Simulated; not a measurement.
# CBr$_{2}$F$_{2}$: single-point calculation

System: CBr$_{2}$F$_{2}$.
Method: RKS SPW92 (LDA)/def2-TZVPP.

The geometry comes from this level: PBE0-D4/def2-TZVP.

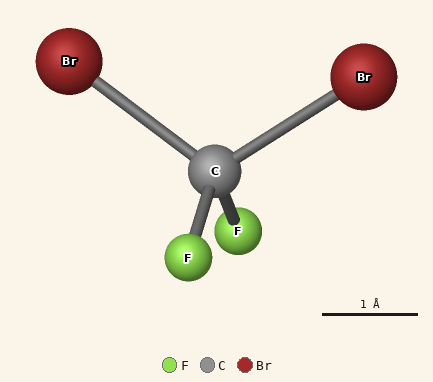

Fig. 1: The input geometry (ball-and-stick view, seen at a tilt). Bond lengths as drawn: Br–C 1.93 Å and C–F 1.32 Å.

## The input
```yaml
crystal:
  periodic: [false, false, false]
  atoms:
    - {symbol: F, position_ang: [-0.970419, -0.113404, 0.986263]}
    - {symbol: C, position_ang: [0.004812, -0.087618, 0.090880]}
    - {symbol: F, position_ang: [0.914817, -0.981381, 0.446593]}
    - {symbol: Br, position_ang: [-0.709335, -0.561239, -1.642112]}
    - {symbol: Br, position_ang: [0.810026, 1.669943, 0.076975]}
basis:
  gaussian: {orbitals: def2-TZVPP}
hamiltonian: {xc: lda}
output: {orbitals: {seedname: orbitals}}
```

Launched with:
```bash
dft run in.yaml --threads 4 --pin off --events-out ev --progress --plain --max-ram 10444MiB
```

## Log
```
Functional definition: SPW92
  name "SPW92"
  cite "Dirac, Proc. Camb. Phil. Soc. 26, 376 (1930) doi:10.1017/S0305004100016108"
  cite "Slater, Phys. Rev. 81, 385 (1951) doi:10.1103/PhysRev.81.385"
  cite "Perdew & Wang, Phys. Rev. B 45, 13244 (1992) doi:10.1103/PhysRevB.45.13244"
  exchange = slater_x
  correlation = pw_c
1244 factors; their error is unknown
mean field evaluation 1: about -146327.6733 eV, gradient 3.4e1 eV
mean field evaluation 2: about -146323.9526 eV, gradient 5.9e1 eV
mean field evaluation 4: about -146329.0260 eV, gradient 2.7e0 eV
mean field evaluation 8: about -146328.9879 eV, gradient 3.1e-1 eV
mean field evaluation 16: about -146328.9880 eV, gradient 1.1e-5 eV
mean field -146328.98795453 eV, -5377.4911219785 hartree, gradient 1.0e-5 eV, S^2 0.000000; 0 other end points of the search recorded, 0 dependent functions left out
reference -146328.98798213 eV, -5377.4911229930 hartree; 47, 47 occupied and 142, 142 virtual orbitals, 1244 factors
Total energy: -146328.98798213 eV, -5377.4911229930 hartree
```

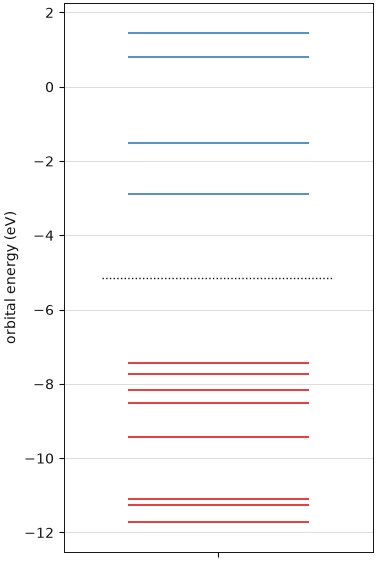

Fig. 2: Orbital energies near the frontier; the dotted line parts filled from empty levels, and levels within 0.02 eV of each other stand side by side. Highest filled −7.44 eV, lowest empty −2.88 eV, 4.56 eV apart.

## Key numbers

```tsv
quantity	value
outcome	converged
total energy	−146328.9880 eV
SCF solution under orbital rotations	stable
HOMO	−7.44 eV
LUMO	−2.88 eV
hardware	4 threads of Intel Xeon @ 2.60GHz, 23 GiB of memory available, shared host
wall time	0.75 s (CPU time 2.3 s)
peak memory	0.25 GiB
```
